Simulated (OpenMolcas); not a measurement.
# Tb²⁺ among point charges: CASSCF levels and susceptibility

How does a field of 6 point charges split the states of Tb²⁺, and what χT follows?

Method: state-averaged CASSCF, spin-orbit coupling by RASSI with atomic mean-field integrals. Code: OpenMolcas 26.06.

## (1) The atom as given

* Species: Tb²⁺ (terbium, Z = 65, 63 electrons)
* Basis: ANO-RCC-VDZP [7s6p4d2f1g], 68 functions
* Scalar Hamiltonian: DKH2, point nucleus
* Inactive shells: 1s 2s 2p 3s 3p 3d 4s 4p 4d 5s 5p
* Active space: 9 electrons in 7 orbitals (4f)
* Some configurations of this space: 4f⁹
* Orbitals: optimised for the highest spin of each parity, averaged over all roots

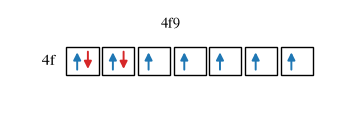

Outer shells as boxes.

The ion sits among 6 point charges of -2 e arranged as an octahedron (Oh), 2.83 Å from the ion.

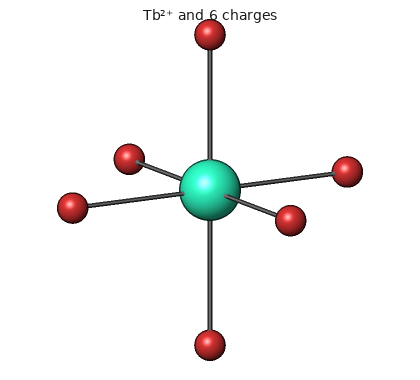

The ion and the point charges (red).

The work runs as a chain of OpenMolcas steps in one folder; each step below is one input file. Labels, J, g values, rates, χT and fits are worked out afterwards by a script from the matrices that RASSI stores. The input lists half of the charges; inversion (Group=XYZ) makes the rest.

## (2) Basis and integrals

a.inp

```
&GATEWAY
Coord
1

Tb 0.0 0.0 0.0
Basis=ANO-RCC-VDZP
Group=XYZ
NoMove
AngMom=0.0 0.0 0.0
AMFI
XField
3 Angstrom 0
2.830000 0.000000 0.000000 -2.000000
0.000000 2.830000 0.000000 -2.000000
0.000000 0.000000 2.830000 -2.000000
&SEWARD
```

Started as:

```bash
> OMP_NUM_THREADS=1 MOLCAS_MEM=2252 MOLCAS_PROJECT=a pymolcas a.inp > a.log
```

Output:

```text
Basis set label: TB.ANO-RCC...7S6P4D2F1G.

      Electronic valence basis set:
      ------------------
      Associated Effective Charge  65.000000 au
      Associated Actual Charge     65.000000 au
      Nuclear Model: Point charge

      Shell  nPrim  nBasis  Cartesian Spherical Contaminant
         s      25       7        X
         p      22       6        X
         d      15       4                 X
         f      11       2                 X
         g       4       1                 X
                  Relativistic Douglas-Kroll-Hess integrals:
                    - DKH order of Hamiltonian: 2
                    - DKH order of Properties : 0
                  Atomic mean-field integrals
```

## (3) Reference wave functions, sextets of odd parity, 21 roots

a.inp

```
&RASSCF
FileOrb=start.orb
Symmetry=2
Spin=6
nActEl=9 0 0
Inactive=15 12
Ras2=0 7
CIRoot=21 21 1
SDav=21
CIMx=300
Iter=120 100
PrWF=0.3
OrbListing=Nothing
MaxOrb=0
>>> COPY $Project.JobIph JOB001
```

Started as:

```bash
> OMP_NUM_THREADS=1 MOLCAS_MEM=2252 MOLCAS_PROJECT=a pymolcas a.inp > a.log
```

start.orb holds the contracted functions of the basis, ordered by shell, or the orbitals of the step before.

Output, cut to the lines that bear on the results:

```text
[...]
      Number of active orbitals                  7
[...]
      Spin quantum number                      2.5
[...]
      Active orbitals                            0   7
[...]
      Number of CSFs                            21
      Number of root(s) required                21
[...]
      Convergence after 18 iterations
[...]
      Natural orbitals and occupation numbers for root  1
      sym 2:   1.563066   1.425115   1.011820   1.011820   1.425115   1.563066   1.000000
      Natural orbitals and occupation numbers for root  2
      sym 2:   1.594390   1.376106   1.029504   1.000000   1.594390   1.376106   1.029504
      Natural orbitals and occupation numbers for root  3
      sym 2:   1.404312   1.018636   1.577052   1.000000   1.577052   1.404312   1.018636
::    RASSCF root number  1 Total energy: -11702.52289677
::    RASSCF root number  2 Total energy: -11702.52289677
::    RASSCF root number  3 Total energy: -11702.52289677
[...]
::    RASSCF root number 18 Total energy: -11702.49023388
::    RASSCF root number 19 Total energy: -11702.37640328
::    RASSCF root number 20 Total energy: -11702.37640328
::    RASSCF root number 21 Total energy: -11702.37640328
```

## (4) Reference wave functions, quartets of odd parity, 162 roots

a.inp

```
&RASSCF
FileOrb=start.orb
Symmetry=2
Spin=4
nActEl=9 0 0
Inactive=15 12
Ras2=0 7
CIRoot=162 162 1
SDav=224
CIMx=300
Iter=120 100
PrWF=0.3
OrbListing=Nothing
MaxOrb=0
CIOnly
>>> COPY $Project.JobIph JOB002
```

Started as:

```bash
> OMP_NUM_THREADS=1 MOLCAS_MEM=2252 MOLCAS_PROJECT=a pymolcas a.inp > a.log
```

Output, cut to the lines that bear on the results:

```text
[...]
      Number of active orbitals                  7
[...]
      Spin quantum number                      1.5
[...]
      Active orbitals                            0   7
[...]
      Number of CSFs                           224
      Number of root(s) required               162
[...]
      Natural orbitals and occupation numbers for root  1
      sym 2:   1.356271   1.484546   1.124755   1.103312   1.329070   1.350340   1.251707
      Natural orbitals and occupation numbers for root  2
      sym 2:   1.171636   1.484546   1.357640   1.206807   1.349844   1.342777   1.086749
      Natural orbitals and occupation numbers for root  3
      sym 2:   1.094420   1.519667   1.371338   1.289619   1.341296   1.219351   1.164310
::    RASSCF root number  1 Total energy: -11702.41937438
::    RASSCF root number  2 Total energy: -11702.41937438
::    RASSCF root number  3 Total energy: -11702.41934926
[...]
::    RASSCF root number 27 Total energy: -11702.41711717
::    RASSCF root number 28 Total energy: -11702.41706399
::    RASSCF root number 29 Total energy: -11702.41706399
::    RASSCF root number 30 Total energy: -11702.41706399
```

CIOnly: the orbitals of an earlier block are kept, and only the CI is solved.

## (5) CASSCF: doublets of odd parity, 162 roots

a.inp

```
&RASSCF
FileOrb=start.orb
Symmetry=2
Spin=2
nActEl=9 0 0
Inactive=15 12
Ras2=0 7
CIRoot=162 162 1
SDav=490
CIMx=300
Iter=120 100
PrWF=0.3
OrbListing=Nothing
MaxOrb=0
CIOnly
>>> COPY $Project.JobIph JOB003
```

Output, cut to the lines that bear on the results:

```text
[...]
      Number of active orbitals                  7
[...]
      Spin quantum number                      0.5
[...]
      Active orbitals                            0   7
[...]
      Number of CSFs                           490
      Number of root(s) required               162
[...]
      Natural orbitals and occupation numbers for root  1
      sym 2:   1.300871   1.552871   1.181506   1.181506   1.300871   1.300871   1.181506
      Natural orbitals and occupation numbers for root  2
      sym 2:   1.217538   1.455873   1.391115   0.899719   1.392091   1.423742   1.219922
      Natural orbitals and occupation numbers for root  3
      sym 2:   1.370822   1.462541   1.231419   1.200172   1.428621   1.376346   0.930079
::    RASSCF root number  1 Total energy: -11702.36767007
::    RASSCF root number  2 Total energy: -11702.36765239
::    RASSCF root number  3 Total energy: -11702.36765239
[...]
::    RASSCF root number 27 Total energy: -11702.35992012
::    RASSCF root number 28 Total energy: -11702.35983061
::    RASSCF root number 29 Total energy: -11702.35983061
::    RASSCF root number 30 Total energy: -11702.35966975
```

CIOnly: the orbitals of an earlier block are kept, and only the CI is solved.

## (6) RASSI: spin-orbit coupling between the states

a.inp

```
&RASSI
NrOfJobIphs=3 21 108 41
1 2 3 4 5 6 7 8 9 10 11 12 13 14 15 16 17 18 19 20 21
1 2 3 4 5 6 7 8 9 10 11 12 13 14 15 16 17 18 19 20 21 22 23 24 25 26 27
28 29 30 31 32 33 34 35 36 37 38 39 40 41 42 43 44 45 46 47 48 49 50 51
52 53 54 55 56 57 58 59 60 61 62 63 64 65 66 67 68 69 70 71 72 73 74 75
76 77 78 79 80 81 82 83 84 85 86 87 88 89 90 91 92 93 94 95 96 97 98 99
100 101 102 103 104 105 106 107 108
1 2 3 4 5 6 7 8 9 10 11 12 13 14 15 16 17 18 19 20 21 22 23 24 25 26 27
28 29 30 31 32 33 34 35 36 37 38 39 40 41
IphNames
JOB001
JOB002
JOB003
EJob
SpinOrbit
DIPRint=1.0
SOCoupling=1000.0
Subsets=2
Property=9
'ANGMOM' 1 'ANGMOM' 2 'ANGMOM' 3 'MLTPL  1' 1 'MLTPL  1' 2 'MLTPL  1' 3
'AMFI' 1 'AMFI' 2 'AMFI' 3
SOProperty=3
'ANGMOM' 1 'ANGMOM' 2 'ANGMOM' 3
```

Output, cut to the lines that bear on the results:

```text
SPIN-FREE ENERGIES:
  (Shifted by EMIN (a.u.) =     -11702.5228967722)
 SF State       Relative EMIN(au)   Rel lowest level(eV)    D:o, cm**(-1)      L_eff
     1             0.0000000000        0.0000000000              0.0000         5.0
     2             0.0000000000        0.0000000000              0.0000         5.0
     3             0.0000000000        0.0000000000              0.0000         5.0
     4             0.0004421007        0.0120301734             97.0299         5.0
     5             0.0004421007        0.0120301734             97.0299         5.0
     6             0.0004421007        0.0120301734             97.0299         5.0
     7             0.0012400402        0.0337432119            272.1574         5.0
     8             0.0012400402        0.0337432119            272.1574         5.0
     9             0.0013920844        0.0378805454            305.5272         5.0
    10             0.0013920844        0.0378805454            305.5272         5.0
[...]
Eigenvalues of complex Hamiltonian:
   -----------------------------------
  (Shifted by EMIN (a.u.) =     -11702.5228967722)
 SO State       Relative EMIN(au)   Rel lowest level(eV)    D:o, cm**(-1)     J-value
     1            -0.0233282117        0.0000000000              0.0000         6.0
     2            -0.0233282117        0.0000000000              0.0000         6.0
     3            -0.0232645136        0.0017333139             13.9801         7.0
     4            -0.0232645136        0.0017333139             13.9801         6.9
     5            -0.0232645136        0.0017333139             13.9801         5.0
     6            -0.0232645136        0.0017333139             13.9801         5.0
     7            -0.0227851413        0.0147776971            119.1902         6.0
     8            -0.0227851413        0.0147776971            119.1902         6.0
     9            -0.0225144541        0.0221434713            178.5991         6.5
    10            -0.0225144541        0.0221434713            178.5991         5.5
    11            -0.0225144541        0.0221434713            178.5991         6.6
[...]
```

These steps took 68 s in all on 1 thread, shared host.

States without spin-orbit coupling:

```tsv
state	degeneracy	E (cm-1)	free-ion L (%)
6T1	3	0	H (100)
6T2	3	97	H (100)
6E	2	272	H (100)
6T1	3	306	H (100)
6T1	3	6941	F (100)
6T2	3	7049	F (100)
6A2	1	7169	F (100)
4E	2	22721	I (100)
4T2	3	22726	I (98)
4A2	1	22746	I (96)
4T2	3	22849	I (90)
4T1	3	22865	I (75)
4A1	1	22923	I (98)
4T1	3	23004	F (73)
4T1	3	23052	M (91)
4T2	3	23056	M (95)
4T2	3	23124	F (86)
4E	2	23216	M (100)
4T1	3	23228	M (99)
4A1	1	23269	M (99)
4T1	3	23311	M (99)
4A2	1	23314	F (79)
4T2	3	23327	M (99)
4A2	1	23344	M (83)
```

With spin-orbit coupling:

```tsv
E (cm-1)	Degeneracy	Label	2S+1	J	abs mJ (%)	g
0.0	2	Γ6	6	7.50	1/2 (52)	6.64 6.64 6.64
14.0	4	Γ8	6	7.50	15/2 (32)	
119.2	2	Γ7	6	7.50	13/2 (40)	7.52 7.52 7.52
178.6	4	Γ8	6	7.50	7/2 (38)	
226.5	4	Γ8	6	7.50	11/2 (41)	
2954	4	Γ8	6	6.50	1/2 (43)	
2961	2	Γ7	6	6.50	3/2 (53)	3.09 3.09 3.09
3001	2	Γ7	6	6.50	5/2 (52)	2.21 2.21 2.21
3019	4	Γ8	6	6.50	7/2 (36)	
3037	2	Γ6	6	6.50	9/2 (69)	6.33 6.33 6.33
5101	2	Γ6	6	5.50	7/2 (73)	4.34 4.34 4.34
5102	4	Γ8	6	5.50	9/2 (41)	
5118	2	Γ7	6	5.50	3/2 (46)	4.43 4.43 4.43
5123	4	Γ8	6	5.50	1/2 (44)	
6722	4	Γ8	6	4.50	7/2 (45)	
6759	4	Γ8	6	4.50	3/2 (39)	
6780	2	Γ6	6	4.50	1/2 (58)	4.05 4.05 4.05
8008	2	Γ7	6	3.49	5/2 (75)	2.16 2.16 2.16
8034	4	Γ8	6	3.50	3/2 (37)	
8064	2	Γ6	6	3.51	1/2 (58)	2.07 2.07 2.07
8890	4	Γ8	6	5.50	1/2 (43)	
8911	2	Γ7	6	5.50	3/2 (46)	5.32 5.32 5.32
8973	4	Γ8	6	5.34	9/2 (37)	
8995	2	Γ6	6	5.50	7/2 (73)	5.31 5.31 5.31
```

The table of states holds 24 of 68 computed; the rest, higher up, is left out. Principal g values are given for doublets only; a zero marks a field direction without first-order Zeeman splitting.

Powder χT (cm³ K/mol): 5.98 at 2 K, 8.62 at 5 K, 11.14 at 10 K, 12.41 at 20 K, 13.17 at 50 K, 13.65 at 100 K, 13.86 at 150 K, 13.95 at 200 K, 14.00 at 250 K, 14.03 at 300 K.

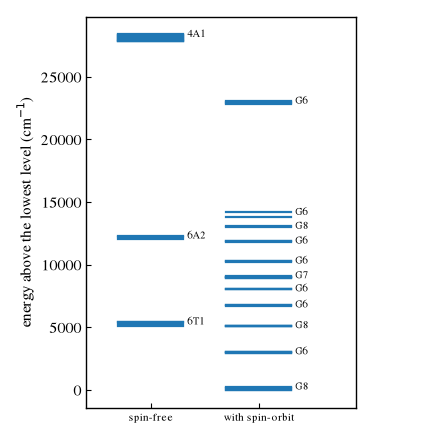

The states in the field without (left) and with (right) spin-orbit coupling.

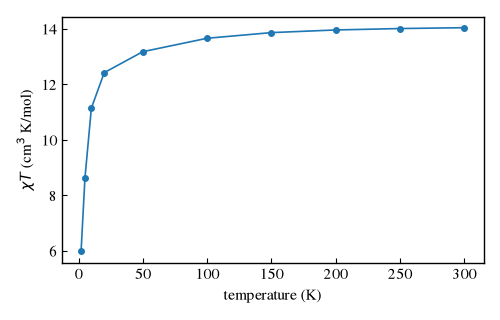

χT against temperature.

Stevens parameters of the J = 15/2 multiplet, 227 cm⁻¹ wide (cm⁻¹): B40 = -6.750e-03, B44 = -3.375e-02, B60 = 2.333e-06, B64 = -4.904e-05.

## (7) Summary of results

| quantity | value |
| --- | --- |
| method | CASSCF |
| spin-free ground state | 6T1, 3-fold in its orbital part |
| first state of the same spin within the active space | 6T2 at 97 cm⁻¹ |
| lowest level | 2-fold Γ6, g = 6.64, 6.64, 6.64 |
| next level | 14.0 cm⁻¹ |
| χT at 300 K | 14.03 cm³ K/mol |
| effective moment at 300 K | 10.59 μB |

The spin-free ground state (6T1) comes to 100 % from free-ion H terms and keeps the highest spin of the shell. The quartets, doublets rest on orbitals optimised for another spin in at least one step, which raises them against the optimised states. Not all states of the active space went into the spin-orbit step. High states of lower spin are left out of the spin-orbit mixing, and CASSCF puts spin-flip levels too high. This is an electrostatic model: the charges have no orbitals.
